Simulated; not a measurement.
# Zn_Si in SiO2 (P3_121), charge +1, part 2 of 2

Aim: the structure, spin and electronic states of Zn_Si in SiO2 (P3_121) with charge +1. The model is a cell of 72 host atoms with 1 Si taken out and 1 Zn put in.

Plane-wave PAW DFT, r2SCAN; relaxation and single points of a defect supercell at fixed charge in a uniform background.

So far: The starting structure; Geometry, r2SCAN.

### Step 2. Geometry, r2SCAN (continued)

Level of this step: plane-wave PAW DFT, r2SCAN; relaxation of all atoms of a defect supercell at fixed charge in a uniform background; PAW set soft_1.

Relaxation path:

| step | energy less that of the first step (eV) | largest force component (eV/Å) |
| --- | --- | --- |
| 1 | 0.0000 | 8.9519 |
| 2 | -3.7254 | 4.5360 |
| 3 | -5.9142 | 2.1109 |
| 4 | -6.3844 | 0.4049 |
| 5 | -6.4903 | 0.3332 |
| 6 | -6.3879 | 0.7500 |
| 7 | -6.5255 | 0.0629 |
| 8 | -6.5091 | 0.5280 |
| 9 | -6.5333 | 0.0563 |
| 10 | -6.5342 | 0.0558 |
| 11 | -6.5336 | 0.0586 |
| 12 | -6.5350 | 0.0125 |

Relaxation steps 6, 8, 11 were tried and not accepted.

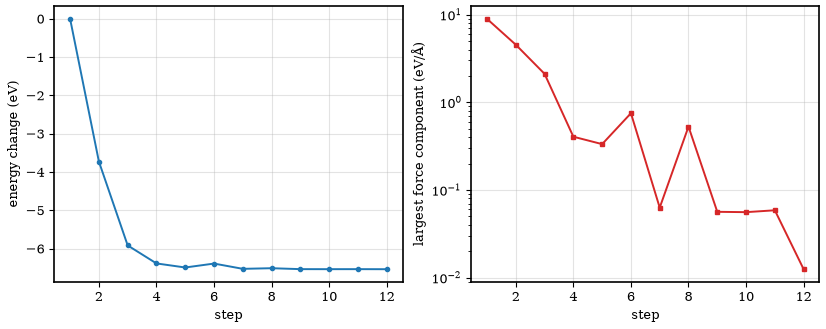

Energy and largest force along the relaxation.

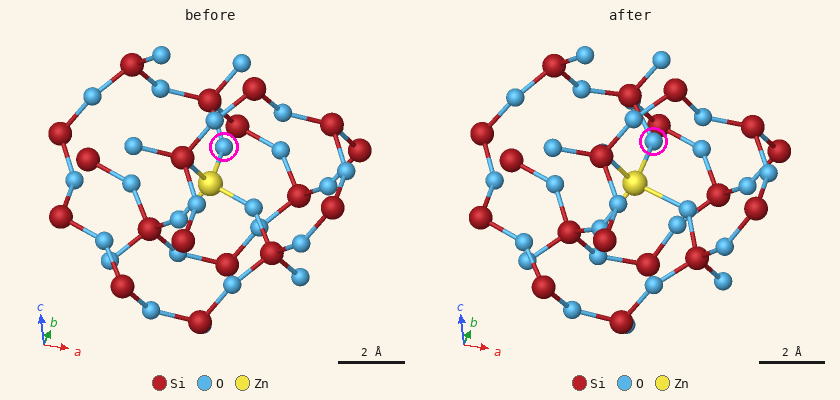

Before and after: the atoms that start within 5 Å of the centre. O14, which moves most, is ringed if it is among them.

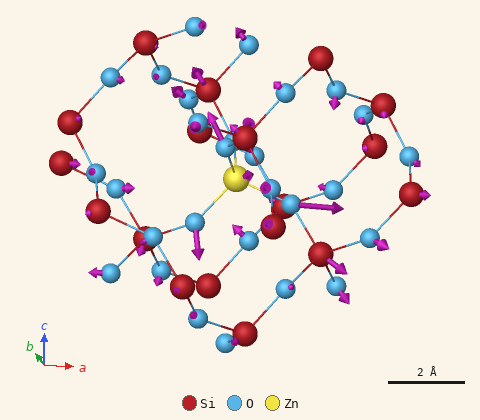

Displacements in the relaxation from the typed sites near the centre, exaggerated, the mean shift taken out; the longest in the cell stands for 0.42 Å.

The atoms that moved most (Å, from the sites as typed, ahead of the random displacement, the mean shift of all atoms taken out):

| atom | dx | dy | dz | length |
| --- | --- | --- | --- | --- |
| O14 | 0.003 | 0.413 | 0.056 | 0.417 |
| O9 | 0.341 | 0.203 | -0.059 | 0.401 |
| O16 | -0.130 | 0.010 | 0.243 | 0.276 |
| O4 | 0.066 | -0.105 | -0.238 | 0.268 |
| Si30 | -0.152 | 0.147 | 0.098 | 0.234 |
| Si38 | 0.194 | -0.060 | -0.096 | 0.225 |
| O34 | -0.149 | 0.102 | 0.038 | 0.185 |
| O40 | 0.155 | -0.083 | -0.036 | 0.179 |

The largest force component ends at 0.0125 eV/Å, within the tolerance of 0.02 eV/Å. The energy fell by 6.54 eV, counted from the randomly displaced start.

Neighbours of Zn10 at the end:

| atom | distance (Å) |
| --- | --- |
| O16 | 1.854 |
| O4 | 1.857 |
| O9 | 1.915 |
| O14 | 1.925 |
| Si12 | 3.161 |
| Si2 | 3.171 |
| Si38 | 3.252 |
| Si30 | 3.254 |

### Step 3. Single point on the relaxed structure

Defect states can disperse in a cell of this size, so the energy is taken again at a 2×2×2 shifted mesh, on the relaxed structure. This run also reports how far each state near the gap is spread, and the spin density at the nuclei.

The sampling is now a 2×2×2 shifted mesh.

qp1_M1.point/input.yaml reads:

```yaml
crystal:
  checkpoint: "../qp1_M1.relax.run"
  host: checkpoint
total_charge: 1
basis:
  ecutwfc: 500
  xc_grid: 2
hamiltonian:
  xc: r2scan
  pseudopotentials: { kind: paw, paw: { folder: soft_1 } }
kpoints:
  mp_grid: { grid: [2, 2, 2], shift: [0.5, 0.5, 0.5] }
magnetization:
  spin_polarized: true
  initial_magnetization: 1
  spin_locking: { lock_magnetization: hard }
scf:
  occupations: { method: fermi_dirac, width: 0.01 }
  max_iter: 100
output:
  forces: true
  eigenvalues: true
  charged_corrections:
    epsilon: [2.49, 2.49, 2.52]
    static_epsilon: [4.64, 4.64, 4.86]
    defect_position: [0.265514, 0.265514, 0.5]
  eigenstates: { localisation: true }
  populations: true
  efg: {}
checkpoint:
  read: "../qp1_M1.relax.run"
  write: "../qp1_M1.point.run"
  compress: false
  write_wavefunctions: false
  write_every: 100000
```

On the command line:

```sh
> dft run input.yaml --threads 4 --pin off --max-ram 15073MiB --backend cpu --events-out ev --progress --plain --runs-dir out
```

Numbers of over 12 decimals in the logs are rounded to 6 here.

The log of the run:

```text
[...]
crystal.checkpoint: the structure is that of <dir>, a `relax` run, at its step 12: its result, under r2scan at a charge of 1 e; 72 atoms read, 0 with a starting moment; crystal.structure_sha256 for this input is
[...]
Crystal: 72 atoms, lattice volume = 908.797 Å³
Basis set: ecut = 500 eV, 23025 PW (Γ), exchange–correlation on 144×144×160 points (8 copies of the dense FFT grid, shifted against one another)
Bands: 268, of which v1, the nominal top of the filled ones, is band 196 counted from 1 (195 counted from 0)
Symmetry: 1 space group operations
[...]
k-points: 4 of 8 (time reversal used)
[...]
Stability of the state it starts from, as read at its close in the collinear treatment: not read, because the mixer in use, unlike msr1, does not test its closes by its own steps (another_mixer); its run was given moments
Starting moments: Σ|m| = 1 μB on 72 of 72 sites; this step starts from the density that it was given
[...]
SCF iter  12: F=-45401.658405 eV  HF=-45401.658405 eV  |F-HF|=3.57e-9  |Δ(HF+E_count)|=   2.58e-8  Δρ=1.31e-6 (↑9.29e-7 ↓1.31e-6)  dr2=2.51e-8  dr2_τ=2.51e-10  dr2_m=1.11e-9  M=1.000 μB ∫|m|=3.226 μB  ethr=2.56e-11  ⟨swp⟩=7.4  Hψ=8218  notcnv=0
SCF 1 converged in 12 iterations: F = -45401.658405 eV  dr2 = 2.51e-8
[...]
this state was not tested for a lower state beside it, because the mixer in use, unlike msr1, does not test its closes by its own steps (another_mixer; see scf.mixing.algorithm and scf.lower_state_search)
SCF converged after 12 iterations
Magnetization: 1.0000 μB (196.0000 up, 195.0000 down)
Absolute magnetization: 3.2371 μB (∫|ρ↑−ρ↓|, with the PAW one-centre terms)
[...]
Per-site moments (μB) at R_I (Å): [(-0.00012657, 0.666161), (-0.00246383, 0.661202), (-8.993143251690909e-5, 0.663752), [... 69 left out ...]
Free energy (F): -45401.658405 eV
[...]
Internal energy: -45401.658405 eV  (E = F + TS)
E sigma→0 (E₀):  -45401.658405 eV
Entropy (-TS):   -0.000000 eV (-0.000 meV/atom)
Fermi energy:    2.431116 (↑ 2.366919, ↓ 2.431116) eV
[...]
--- Forces (eV/Å), atoms counted from 1 ---
  atom   1  Si    -0.00040197    -0.00534991     0.00297706
  atom   2  Si     0.00143060     0.00624540     0.00804265
  [... 1 atom left out ...]
  atom   4  O      0.02075646    -0.00462840     0.01265236
  [... 4 atoms left out ...]
  atom   9  O      0.00901094     0.00027297     0.00817573
  atom  10  Zn    -0.01551638    -0.01302941    -0.00505414
  [... 1 atom left out ...]
  atom  12  Si     0.00146368    -0.00739251     0.00406561
  [... 1 atom left out ...]
  atom  14  O      0.00195128    -0.00104939     0.00824745
  [... 1 atom left out ...]
  atom  16  O     -0.00386693     0.01033620    -0.01774958
  [... 13 atoms left out ...]
  atom  30  Si    -0.00380965    -0.00362623     0.00040300
  [... 1 atom left out ...]
  atom  32  O     -0.00401860     0.00013988     0.00197118
  [... 5 atoms left out ...]
  atom  38  Si     0.00527593    -0.01686657    -0.00706254
  [... 34 atoms left out ...]
  max |Σ_I F_I| component: 1.90e-3 eV/Å
--- PAW observables at the nuclei: V_zz in 10²¹ V/m², potentials from the cell's mean, atoms counted from 1 ---
  [... 2 lines on atoms farther from the defect left out ...]
  atom   2  Si V_zz =    -1.108787   η = 0.4918   by run symmetry: allowed
            electrostatic potential = -1354.299539 V   contact ρ = 12845.619931 e/Å³   contact ρ_s (e/Å³): all electrons -0.190397, valence -0.184686
  [... 2 lines on atoms farther from the defect left out ...]
  atom   4  O  V_zz =    +9.177371   η = 0.9148   by run symmetry: allowed
[...]
atom   9  O  V_zz =   +17.660802   η = 0.5903   by run symmetry: allowed
[...]
atom  10  Zn V_zz =    -3.174599   η = 0.5710   by run symmetry: allowed
[...]
atom  12  Si V_zz =    -1.133746   η = 0.2245   by run symmetry: allowed
[...]
atom  14  O  V_zz =   +18.299027   η = 0.5617   by run symmetry: allowed
[...]
atom  16  O  V_zz =    +9.448890   η = 0.8027   by run symmetry: allowed
[...]
atom  30  Si V_zz =    +2.419703   η = 0.6659   by run symmetry: allowed
[...]
atom  32  O  V_zz =    +8.599875   η = 0.2078   by run symmetry: allowed
[...]
atom  38  Si V_zz =    +2.273020   η = 0.6945   by run symmetry: allowed
[...]
F Makov-Payne    = n/a  (the rows are of the electrons' constant alone; dft place-levels tells what screens the charge)
[...]
--- Band table (eV; the first three rows and the last of 8) ---
[...]
[... further k-points left out ...]
--- Löwdin populations: 72 sites ---
  site symbol       q [e]    m [muB]
     0     Si      2.1916    -0.0010
     1     Si      2.2131    -0.0183
  [... 1 atom left out ...]
     3      O      6.7559     0.4225
  [... 4 atoms left out ...]
     8      O      6.5842     0.7547
     9     Zn     10.3410     0.0263
  [... 1 atom left out ...]
    11     Si      2.2159    -0.0177
  [... 1 atom left out ...]
    13      O      6.5697    -0.7761
  [... 1 atom left out ...]
    15      O      6.7727     0.4161
  [... 13 atoms left out ...]
    29     Si      2.2012     0.0301
  [... 1 atom left out ...]
    31      O      6.7802     0.0122
  [... 5 atoms left out ...]
    37     Si      2.2016    -0.0299
  [... 34 atoms left out ...]
  spilling = 0.013185 (of n_electrons = 391.000000)
```

Wall time 3.8 min (4 threads of Intel Xeon Platinum 8259CL at 2.50GHz (Skylake/Cascade Lake), shared host); peak memory 6.5 GiB; 14 min of CPU time.

In the SCF lines HF is the Harris–Foulkes energy and dr2 the Hartree energy of the density residual, in eV; the loop may stop once dr2 is under the threshold and the program's other checks hold. Hψ counts applications of the Hamiltonian.

Under r2SCAN at a 2×2×2 shifted mesh the largest force component on this structure is 0.02 eV/Å.

From eigenstates.tsv, first k-point; energies on the run's zero. The participation number counts the atoms that a state is spread over, of 72; bands count from 0.

| spin | band | energy (eV) | occupation | participation | largest share on | share |
| --- | --- | --- | --- | --- | --- | --- |
| down | 189 | 1.899 | 1.00 | 29.7 | O59 | 0.07 |
| down | 190 | 1.947 | 1.00 | 36.8 | O16 | 0.06 |
| down | 191 | 1.963 | 1.00 | 30.1 | O63 | 0.07 |
| down | 192 | 1.986 | 1.00 | 35.5 | O31 | 0.06 |
| down | 193 | 2.011 | 1.00 | 28.1 | O70 | 0.08 |
| down | 194 | 2.265 | 1.00 | 6.0 | O16 | 0.30 |
| down | 195 | 2.595 | 0.00 | 5.5 | O4 | 0.29 |
| down | 196 | 2.766 | 0.00 | 4.3 | O9 | 0.43 |
| down | 197 | 9.324 | 0.00 | 41.9 | Zn10 | 0.08 |
| down | 198 | 9.986 | 0.00 | 38.8 | Zn10 | 0.09 |
| down | 199 | 10.137 | 0.00 | 52.8 | O40 | 0.04 |
| up | 190 | 1.855 | 1.00 | 35.7 | O63 | 0.05 |
| up | 191 | 1.895 | 1.00 | 29.6 | O59 | 0.07 |
| up | 192 | 1.942 | 1.00 | 32.3 | O36 | 0.07 |
| up | 193 | 1.964 | 1.00 | 33.0 | O25 | 0.06 |
| up | 194 | 1.985 | 1.00 | 27.0 | O58 | 0.08 |
| up | 195 | 2.031 | 1.00 | 32.5 | O63 | 0.06 |
| up | 196 | 2.704 | 0.00 | 2.1 | O14 | 0.68 |
| up | 197 | 9.292 | 0.00 | 36.9 | Zn10 | 0.10 |
| up | 198 | 9.956 | 0.00 | 38.9 | Zn10 | 0.09 |
| up | 199 | 10.124 | 0.00 | 52.9 | O40 | 0.04 |
| up | 200 | 10.356 | 0.00 | 54.0 | O5 | 0.04 |

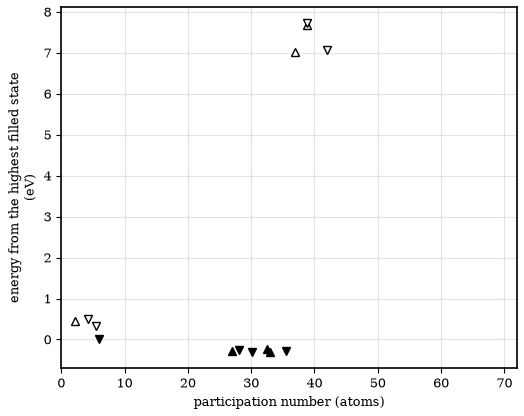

States next to the filling edge at the first k-point: energy against spread. Filled marks are occupied, open marks empty; triangles up and down are the spins.

Under r2SCAN at the first k-point of a 2×2×2 shifted mesh, the highest filled state is spin down, spread over 6 of 72 atoms, and the lowest empty one, 0.33 eV above it, is spin down, spread over 5 of 72 atoms.

Valence electrons by atom (Löwdin), nearest atoms first, with the excess over far atoms of the same element, which can also hold differences between inequivalent host sites (the log counts sites from 0):

| atom | distance from the centre (Å) | electrons | excess |
| --- | --- | --- | --- |
| Zn10 | 0.11 | 10.341 | - |
| O16 | 1.79 | 6.773 | -0.012 |
| O4 | 1.80 | 6.756 | -0.029 |
| O9 | 1.98 | 6.584 | -0.200 |
| O14 | 2.00 | 6.570 | -0.215 |
| Si12 | 3.10 | 2.216 | 0.024 |
| Si2 | 3.12 | 2.213 | 0.021 |
| Si38 | 3.28 | 2.202 | 0.009 |

The largest moments in the atoms' spheres: O14 -0.57, O9 0.56, O4 0.31, O16 0.31, O35 -0.08, O42 0.08 μB.

From the caveats of place-levels on the r2SCAN run of this state at a 2×2×2 shifted mesh, each cut to its opening words:

- charge +1 (1 μB): its displacements don't fall off away from the defect: farther atoms stand 0.057 Å off the host's places
- charge +1 (1 μB): flagged: stability check not made

### Step 4. Results

```
charge                                                                 : +1
total moment                                                           : 1.00 μB, locked in the input
energy over the lowest state of this charge, uncorrected               : 0.02 eV
energy gained in the first finished relaxation of this state as set up : 6.54 eV, from the randomly displaced start
largest displacement from the ideal sites                              : 0.42 Å
neighbours of Zn10                                                     : O 1.85, O 1.86, O 1.92, O 1.92, Si 3.16, Si 3.17 Å
correction by place-levels, image charge and alignment (r2SCAN)        : 0.35 eV
move of Zn10 off its site                                              : 0.11 Å
highest filled state at the first k-point                              : spin down, spread over 6 of 72 atoms
lowest empty state at the first k-point                                : 0.33 eV above it, spin down, spread over 5 of 72 atoms
largest moment in an atom's sphere                                     : -0.57 μB on O14; 1 other comes within a tenth of that
```

**Reading.** At charge +1 the cell relaxes by 6.54 eV from its start (a figure that depends in part on that start) in its first finished relaxation; after the last one (r2SCAN) atoms stand up to 0.42 Å from the ideal sites; at the first k-point the highest filled state is spread over 6 of 72 atoms and the lowest empty one lies 0.33 eV above it. place-levels (r2SCAN) holds charge +1 at 3 μB (lowest) and 1 μB (0.02 eV over the lowest), and puts (+1/0) at 0.09 eV above the valence top, with a gap of 6.60 eV. Another run of this charge, with another spin or start, lies 0.02 eV lower under r2SCAN at a 2×2×2 shifted mesh, a margin that sampling or further relaxation can turn. The energy fell by 6.535 eV from the randomly displaced start; against the sites as typed, O14 ends farthest off, by 0.42 Å, once the mean shift is taken out. What this leaves open: r2SCAN makes the gap too small and tends to spread out bound carriers.

[Logs are printed without paths, hosts, clocks, repeated set-up lines and the standing remarks that a program may print on its own settings, such as how far it seeks lower states.]

[Hosts, paths, dates, database ids (printed as entryN), source tags and the programs' standing remarks are cut or masked in the printed files.]

[A defect's name tells the site on which it was built; relaxed atoms can leave that site.]

[For some hosts the program warned that the k-mesh of the response run may be too coarse for force constants and the static dielectric constant; such warnings are not shown here.]
